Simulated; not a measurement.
## GaP: single-point calculation

GaP (2 atoms in the cell), computed with DFT, PBE, plane waves, PAW, no spin polarisation.

The structure derives from an entry of the Crystallography Open Database. Figures and captions count atoms from 1; the log counts them from 0 in places.

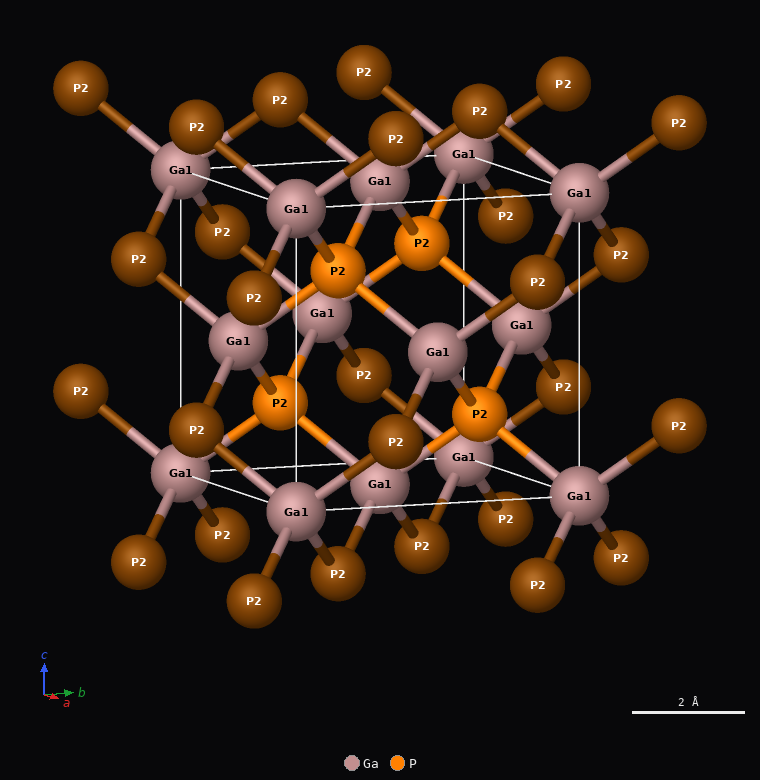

Figure 1. The structure as given in the input (ball-and-stick view of the cell 4 times as large as that of the calculation, set on its symmetry axes, seen slightly off an axis; neighbours outside the cell are drawn fainter; atoms are numbered from 1 in the order of the input). An atom can appear more than once, as a periodic image.

Key numbers:

```json
{"quantity": "outcome", "value": "converged"}
{"quantity": "space group (tolerance 0.01 Å)", "value": "F-43m (216)"}
{"quantity": "electrons treated", "value": "18"}
{"quantity": "free energy", "value": "−4539.5574 eV"}
{"quantity": "Fermi energy", "value": "7.505 eV"}
{"quantity": "gap on the k-point mesh", "value": "1.58 eV"}
{"quantity": "pressure", "value": "0.04 GPa"}
{"quantity": "largest force (length of the vector)", "value": "under 0.001 eV/Å"}
{"quantity": "hardware", "value": "4 threads of Intel Xeon (Granite Rapids), 192 GiB of memory available, shared host"}
{"quantity": "peak memory", "value": "0.36 GiB"}
```

Notes:

Settings chosen away from the usual ones: scf.n_extra_bands set to 16.

Input file:
```yaml
crystal:
  lattice:
    - [0.0, 2.752536812, 2.752536812]
    - [2.752536812, 0.0, 2.752536812]
    - [2.752536812, 2.752536812, 0.0]
  atoms:
    - { symbol: Ga, position: [0.0, 0.0, 0.0] }
    - { symbol: P, position: [0.75, 0.75, 0.75] }
basis:
  ecutwfc: 420
kpoints:
  mp_grid: { grid: [8, 8, 8] }
hamiltonian:
  xc: pbe
scf:
  occupations: { method: gaussian, width: 0.02 }
  n_extra_bands: 16
output:
  forces: true
  eigenvalues: true
  stress: true
```

Run as:
```bash
dft run input.yaml --threads 4 --pin off --max-ram 10240MiB --backend cpu --events-out ev --progress --plain --runs-dir out
```

Output:
```
scf.n_extra_bands = 16 over 9 filled bands (N_el = 18.0): the run solves 25 bands
Engine: dft, x86_64-unknown-linux-gnu
Pseudopotentials: kind: paw
Pseudopotential: Ga, paw, valence charge 13, recommended cutoff 420 eV (normal), Ga.paw
Pseudopotential: P, paw, valence charge 5, recommended cutoff 420 eV (normal), P.paw
Functional definition: PBE
  parameter kappa = 0.804
  parameter beta = 0.06672455060314922
  exchange = pbe_x(kappa = kappa, mu = beta*pi^2/3)
  correlation = pbe_c(beta = beta)
Crystal: 2 atoms, lattice volume = 41.709 Å³
Basis set: ecut = 420 eV, 869 PW (Γ), exchange–correlation on 54×54×54 points (8 copies of the dense FFT grid, shifted against one another)
Bands: 25, of which v1, the nominal top of the filled ones, is band 9 counted from 1 (8 counted from 0)
Symmetry: 24 space group operations
Space group: F-43m (ITA 216), of the structure as read, at distance tolerance 3.5e-5 Å
k-points: 29 of 512 (time reversal used)
Non-local potential: Ga, projectors of the file, l = 0: 2, l = 1: 2, l = 2: 3, l = 3: 1
Non-local potential: P, projectors of the file, l = 0: 2, l = 1: 2, l = 2: 2
PAW form: soft (Blöchl's): semilocal exchange-correlation on the pseudo side does not see the compensation charge
PAW one-centre angular grid: Ga, 590 points (default); XC on 64 Gauss nodes
PAW one-centre angular grid: P, 110 points (default); XC on 64 Gauss nodes
Initial density: superposition of atomic densities (neutral atoms: chi_scale 0, normalization atom), corrected by the library's trained network
Initial wavefunctions: pseudopotential atomic-orbital guess
Functional: x = pbe(κ = 0.804, μ = 0.2195149727645171), c = pbe(β = 0.06672455060314922)
SCF iter   1: F=—  HF=-4539.557892 eV  |F-HF|=—  |Δ(HF+E_count)|=         —  Δρ=1.89e-3  dr2=1.70e-3  ethr=1.77e-3  ⟨swp⟩=6.5  Hψ=4230  notcnv=0  defer=35
preconditioner: auto → none  [insulator: Δε(μ)=1.574 eV  Ē_g=24.310 eV  σ=0.020 eV  W_gap=1.00  n_scr=14 (ndim 8)  ℏωp=24.4 eV  f_vac=0.016  D(μ)=0.00/eV (n_scr^D=0)  ε∞_Penn≈2.0]
SCF iter   2: F=—  HF=-4539.557739 eV  |F-HF|=—  |Δ(HF+E_count)|=   1.53e-4  Δρ=1.65e-3  dr2=7.53e-4  ethr=9.42e-6  ⟨swp⟩=2.0  Hψ=1393  notcnv=0  defer=290
SCF iter   3: F=—  HF=-4539.557346 eV  |F-HF|=—  |Δ(HF+E_count)|=   3.93e-4  Δρ=6.13e-4  dr2=1.12e-4  ethr=4.18e-6  ⟨swp⟩=2.0  Hψ=866  notcnv=0  defer=290
SCF iter   4: F=—  HF=-4539.557398 eV  |F-HF|=—  |Δ(HF+E_count)|=   5.24e-5  Δρ=2.37e-4  dr2=1.28e-5  ethr=6.23e-7  ⟨swp⟩=2.0  Hψ=749  notcnv=0  defer=290
SCF iter   5: F=—  HF=-4539.557389 eV  |F-HF|=—  |Δ(HF+E_count)|=   8.92e-6  Δρ=5.50e-5  dr2=1.61e-6  ethr=7.09e-8  ⟨swp⟩=2.1  Hψ=679  notcnv=0  defer=290
SCF iter   6: F=—  HF=-4539.557390 eV  |F-HF|=—  |Δ(HF+E_count)|=   3.58e-7  Δρ=3.53e-5  dr2=2.71e-7  ethr=8.96e-9  ⟨swp⟩=2.0  Hψ=536  notcnv=0  defer=290
SCF iter   7: F=-4539.557390 eV  HF=-4539.557390 eV  |F-HF|=1.34e-8  |Δ(HF+E_count)|=   3.71e-8  Δρ=7.88e-6  dr2=1.18e-8  ethr=5.56e-10  ⟨swp⟩=9.7  Hψ=4243  notcnv=0
SCF 1 converged in 7 iterations: F = -4539.557390 eV  dr2 = 1.18e-8
  greatest PAW one-centre occupation: 0.994 electrons in one spin orbital (limit 2), on the Ga atom at site 0 (counted from 0), in its partial waves of l = 2
SCF converged after 7 iterations
Free energy (F): -4539.557390 eV
Harris-Foulkes:  -4539.557390 eV  (|F-HF|=1.34e-8)
Internal energy: -4539.557390 eV  (E = F + TS)
E sigma→0 (E₀):  -4539.557390 eV
Fermi energy:    7.505232 eV
--- Per-component energies (eV) ---
  E_band       = -63.677894
  E_kinetic    = 185.391147
  E_local      = -2220.434156  (includes V_loc(G=0)·N_el)
  E_nonlocal   = 458.828216
  E_hartree    = 1025.156727
  E_xc         = -130.312623
  E_vxc        = -118.411963  (∫ρ·V_xc dr)
  E_paw        = -2558.554356  (= ΣΔE_a)
  E_vpaw       = -419.358330  (= ΣTr[D̂ρ^β])
  E_aug_tail   = -0.000086  (compensation charges beyond the density's cutoff)
  E_ewald      = -1299.632258
  E_smearing   = -0.000000  (= −TS)
  E_closure    = -0.000000  (closes the sum)
  Σ components = -4539.557390   (vs F -4539.557390, Δ=0.00e0)
--- Forces (eV/Å), atoms counted from 1 ---
  atom   1  Ga    -0.00000000    -0.00000000     0.00000000
  atom   2  P      0.00000000    -0.00000000     0.00000000
  max |Σ_I F_I| component: 5.55e-17 eV/Å
--- Stress (GPa, compression-positive) ---
        0.041936      -0.000000      -0.000000
        0.000000       0.041936       0.000000
       -0.000000       0.000000       0.041936
  P = ⅓ Tr σ = 0.0419 GPa (0.419 kbar)
--- Band table (eV; the first three rows and the last of 29) ---
  k-point 0: bands = ["-7.7711", "-7.7711", "-7.7711", "-7.6803", "-7.6803", "-5.5575", "6.7137", "6.7137", "6.7137", "8.2965", "10.6056", "10.6056", "10.6056", "15.3934", "16.3958", "16.3958", "19.0622", "19.0622", "19.0622", "22.3863", "30.5383", "30.5383", "30.5383", "33.3814", "33.3814"]
  k-point 1: bands = ["-7.7830", "-7.7668", "-7.7668", "-7.6803", "-7.6803", "-5.3630", "5.0890", "6.4949", "6.4949", "8.9994", "10.9417", "10.9417", "11.1174", "15.8059", "15.8059", "16.2733", "18.4233", "20.3367", "20.3367", "23.7926", "28.5763", "28.8034", "28.8034", "32.3230", "32.3230"]
  k-point 2: bands = ["-7.8098", "-7.7576", "-7.7576", "-7.6791", "-7.6791", "-4.8122", "2.9031", "6.0793", "6.0793", "8.7667", "11.4376", "11.4376", "12.9091", "15.6274", "15.6274", "16.5544", "19.6054", "22.7132", "22.7132", "25.2199", "25.6476", "25.6476", "27.0334", "32.3141", "32.3141"]
  k-point 28: bands = ["-7.8603", "-7.7360", "-7.7165", "-7.6938", "-7.6722", "-2.6466", "0.2927", "3.2784", "3.4358", "11.4082", "11.4456", "12.7276", "12.8638", "18.0439", "18.3838", "20.1636", "20.3468", "23.1592", "25.2081", "25.4627", "25.8456", "25.8553", "27.2444", "27.8092", "30.5966"]
```

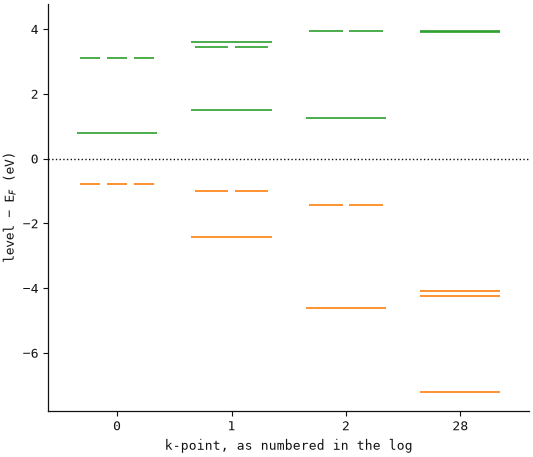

Figure 2. Kohn–Sham levels near the Fermi level (dotted) at the few k-points that the log prints; levels within 0.02 eV of each other stand side by side. Among these points the highest filled and lowest empty levels are 1.58 eV apart, which is the gap on the mesh.
